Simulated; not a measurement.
# Collinear magnetic orders of BaCr2As2, part 2 of 2

Aim: find out whether BaCr2As2 carries moments, and which collinear order costs least.

Plane-wave spin-polarised DFT; first run at PBEsol; each input names its own settings.

So far, largest site moment (μB): step 2 (start 1: ferro ++) 2.14; step 3 (antiferromagnetic, start moments [0.0, 2.5, -2.5, 0.0, 0.0] μB …) 2.40.

In doubt: warnings of the run leave room for a lower electronic state (step 5), so energies may not be the lowest and differences between runs may mislead; couplings from runs with rigid moments are approximate, which bears on exchange couplings and what follows from them.

**4. Run 3 (antiferro q=(1/2,1/2,1/2) +−−+)**

Level of this step: PBEsol; plane-wave spin-polarised DFT, collinear, default PAW files, self-consistent single point.

Wavevectors q are in fractions of the reciprocal vectors of the first cell as typed.

The cell is doubled to 10 atoms to hold this order.

Input file input.yaml:

```yaml
crystal:
  lattice:
    - [-4.130208, 4.130208, 12.993382]
    - [0.0, 0.0, 12.993382]
    - [0.0, 4.130208, 0.0]
  atoms:
    - { symbol: Ba, position: [0.0, 0.0, 0.0] }
    - { symbol: Ba, position: [0.5, 0.0, 0.0] }
    - { symbol: Cr, position: [0.0, 0.25, 0.5], spin: 2.5 }
    - { symbol: Cr, position: [0.5, 0.25, 0.5], spin: -2.5 }
    - { symbol: Cr, position: [0.5, 0.75, 0.5], spin: -2.5 }
    - { symbol: Cr, position: [0.0, 0.75, 0.5], spin: 2.5 }
    - { symbol: As, position: [0.0, 0.351788, 0.0] }
    - { symbol: As, position: [0.5, 0.351788, 0.0] }
    - { symbol: As, position: [0.0, 0.648212, 0.0] }
    - { symbol: As, position: [0.5, 0.648212, 0.0] }
magnetization:
  spin_polarized: true
kpoints:
  mp_grid: { grid: [6, 12, 12] }
hamiltonian:
  xc: pbesol
scf:
  occupations: { method: fermi_dirac, width: 0.1 }
checkpoint:
  write: ground.run
  compress: false
  write_wavefunctions: false
  write_every: 100000
```

Command:

```console
> dft run input.yaml --threads 4 --pin off --max-ram 8192MiB --backend cpu --events-out ev --progress --plain --runs-dir out
```

Numbers of over 12 decimals in the logs are rounded to 6 here.

The log of the run:

```text
[...]
Crystal: 10 atoms, lattice volume = 221.649 Å³
Basis set: ecut = 420 eV, 4315 PW (Γ), FFT grids on a1−a2−a3, a2, a3
Bands: 88, of which v1, the nominal top of the filled ones, is band 68 counted from 1 (67 counted from 0)
Symmetry: 16 space group operations
[...]
k-points: 100 of 864
[...]
Starting moments: Σ|m| = 10 μB on 4 of 10 sites
[...]
Free energy (F): -44378.845953 eV
[...]
Internal energy: -44378.630672 eV  (E = F + TS)
E sigma→0 (E₀):  -44378.738313 eV
Entropy (-TS):   -0.215281 eV (-21.528 meV/atom)
Fermi energy:    11.398635 eV
[...]
[key lines of the parts left out:]
SCF converged after 13 iterations
Magnetization: 0.0000 μB (68.0000 up, 68.0000 down)
```

Elapsed: 75 s, on 4 threads of Arm Neoverse V2, shared host; peak memory 2.4 GiB.

Site moment by atom:

| atom | site moment (μB) |
| --- | --- |
| Ba1 | 0.00 |
| Ba2 | 0.00 |
| Cr3 | 2.43 |
| Cr4 | -2.43 |
| Cr5 | -2.43 |
| Cr6 | 2.43 |
| As7 | 0.00 |
| As8 | 0.00 |
| As9 | 0.00 |
| As10 | 0.00 |

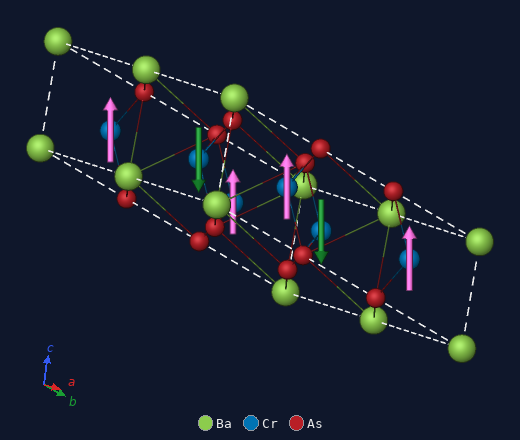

Site moment as arrows, the longest 2.43 μB. Up and down stand for the sign. Arrows give size and sign along the axis of quantisation, drawn up and down the page. The two directions have two colours. Bonds to atoms that aren't drawn are left out. Some periodic images of atoms are drawn too.

The run ends antiferromagnetic, with moments up to 2.43 μB, 32.7 meV an atom below the first run in free energy.

**5. Start 4: antiferro q=(0,0,1/2) +−−+**

A self-consistent run from these starting moments shows which magnetic state they lead to.

The cell is doubled to 10 atoms to hold this order.

This run holds the same structure in another cell (a 14.246 → 7.123 Å, b 12.993 → 7.123 Å, c 4.130 → 14.246 Å, α 90.0 → 146.3°, β 73.1 → 146.3°, γ 24.2 → 48.4°).

input.yaml, the sections that differ from step 4:

```yaml
crystal:
  lattice:
    - [-2.065104, 2.065104, 6.496691]
    - [2.065104, -2.065104, 6.496691]
    - [4.130208, 4.130208, -12.993382]
  atoms:
    - { symbol: Ba, position: [0.0, 0.0, 0.0] }
    - { symbol: Ba, position: [0.0, 0.0, 0.5] }
    - { symbol: Cr, position: [0.75, 0.25, 0.25], spin: 2.5 }
    - { symbol: Cr, position: [0.75, 0.25, 0.75], spin: -2.5 }
    - { symbol: Cr, position: [0.25, 0.75, 0.25], spin: -2.5 }
    - { symbol: Cr, position: [0.25, 0.75, 0.75], spin: 2.5 }
    - { symbol: As, position: [0.351788, 0.351788, 0.0] }
    - { symbol: As, position: [0.351788, 0.351788, 0.5] }
    - { symbol: As, position: [0.648212, 0.648212, 0.0] }
    - { symbol: As, position: [0.648212, 0.648212, 0.5] }
kpoints:
  mp_grid: { grid: [12, 12, 6] }
# magnetization, hamiltonian, scf, checkpoint: as in step 4
```

The log of the run:

```text
[...]
Crystal: 10 atoms, lattice volume = 221.649 Å³
Basis set: ecut = 420 eV, 4339 PW (Γ), FFT grids on a1+a2+a3, a2, −a1+a2
Bands: 88, of which v1, the nominal top of the filled ones, is band 68 counted from 1 (67 counted from 0)
Symmetry: 8 space group operations
[...]
k-points: 154 of 864
[...]
Starting moments: Σ|m| = 10 μB on 4 of 10 sites
[...]
Free energy (F): -44378.075529 eV
[...]
Internal energy: -44377.729677 eV  (E = F + TS)
E sigma→0 (E₀):  -44377.902603 eV
Entropy (-TS):   -0.345852 eV (-34.585 meV/atom)
Fermi energy:    11.443858 eV
[...]
[key lines of the parts left out:]
SCF converged after 13 iterations
Magnetization: 0.0000 μB (68.0000 up, 68.0000 down)
```

Run time: 2 min. Hardware: 4 threads; peak memory 3.3 GiB.

The run ends antiferromagnetic, with moments up to 2.20 μB, 44.4 meV an atom above the first run in free energy.

**6. The states side by side**

Lowest of the starts tried; no proof of the ground state. Ranking, by row:

| typed order | final state | order kept | energy over the lowest (meV an atom) | energy (meV a magnetic atom) | largest moment (μB) | net moment (μB a cell) | atoms |
| --- | --- | --- | --- | --- | --- | --- | --- |
| antiferro q=(1/2,1/2,1/2) +--+ | antiferromagnetic | yes | 0 | 0 | 2.427 | 0 | 10 |
| antiferro +- | antiferromagnetic | yes | 7.614 | 19.04 | 2.397 | 0 | 5 |
| ferro ++ | ferromagnetic | yes | 32.69 | 81.72 | 2.139 | 4.687 | 5 |
| antiferro q=(0,0,1/2) +--+ | antiferromagnetic | yes | 77.04 | 192.6 | 2.2 | 0 | 10 |

**7. Check by the couplings**

Couplings from a run on the lowest state (rigid moments), the nearest shells, then any above a tenth of the largest J:

| pair | distance (Å) | mean J (meV) | range within the shell (meV) |
| --- | --- | --- | --- |
| Cr–Cr | 2.92 | -4.15 | 0 |
| Cr–Cr | 4.13 | 26.1 | 0 |
| Cr–Cr | 5.84 | -3.75 | 0 |
| Cr–Cr | 6.50 | 1.81 | 0 |
| Cr–Cr | 6.53 | -0.207 | 0 |
| Cr–Cr | 7.12 | -0.606 | 0 |
| Cr–Cr | 7.70 | 0.236 | 0.29 |
| Cr–Cr | 8.26 | -0.967 | 0 |

With E = −Σ J e·e over ordered pairs, summed pair by pair out to 10.53 Å, the orders cost (meV a magnetic atom):

| typed order | self-consistent | from the couplings |
| --- | --- | --- |
| antiferro q=(1/2,1/2,1/2) +--+ | 0.0 | 0.0 |
| antiferro +- | 19.0 | 16.2 |
| ferro ++ | 81.7 | 55.6 |
| antiferro q=(0,0,1/2) +--+ | 192.6 | 237.5 |

**8. Summary of results**

```yaml
lowest_state_found: antiferromagnetic (typed antiferro q=(1/2,1/2,1/2) +−−+)
largest_site_moment_in_that_state: 2.43 μB
net_moment_a_cell_in_that_state: 0 μB
next_state: antiferromagnetic, 19.0 meV a magnetic atom higher
```

Of the runs that finished, the antiferromagnetic state from the start «antiferro q=(1/2,1/2,1/2) +−−+» lies lowest, with moments up to 2.43 μB, 19 meV a magnetic atom below the next, another antiferromagnetic state. The couplings rank the orders as the self-consistent runs do; the largest miss is 44.9 meV, on an order at 193 meV. These are free energies at a smearing of 0.1 eV; extrapolated to zero width the step to the next state is 24.6 meV a magnetic atom.

**Limits.** Only free energies at a smearing of 0.1 eV are compared; with states at the Fermi level the differences shift at zero width. Only 4 distinct end states were reached, which is no proof of the ground state: further patterns and wavevectors are not in the ranking. Computed site moments are spin alone, inside a sphere; measured ones hold the orbital part as well. The cell is a computed entry of a database, at its computed volume; whether it is the phase that this substance takes at low temperature was not checked, so the results belong to this structure alone.

Comparison with the measured values:

| quantity | measured | PBEsol |
| --- | --- | --- |
| moment (Cr) (μB) | 1.88 | 2.43 (+29.1 %) |

Measured values from arxiv:1701.03127 (2017).

How well it matches: The moment is off by +29.1 %. No cell relaxation is part of this session.

[Logs and program files are shortened in this print: banners, set-up blocks, solver, clock and traceback lines can be left out without a mark of their own.]

[Logs are printed without paths, hosts, clocks, repeated set-up lines and the standing remarks that a program may print on its own settings, such as how far it seeks lower states.]

[Hosts, paths, dates, database ids (printed as entryN), source tags and the programs' standing remarks are cut or masked in the printed files.]

[Where a cell is said to come from a database of computed structures, the database is the Materials Project.]
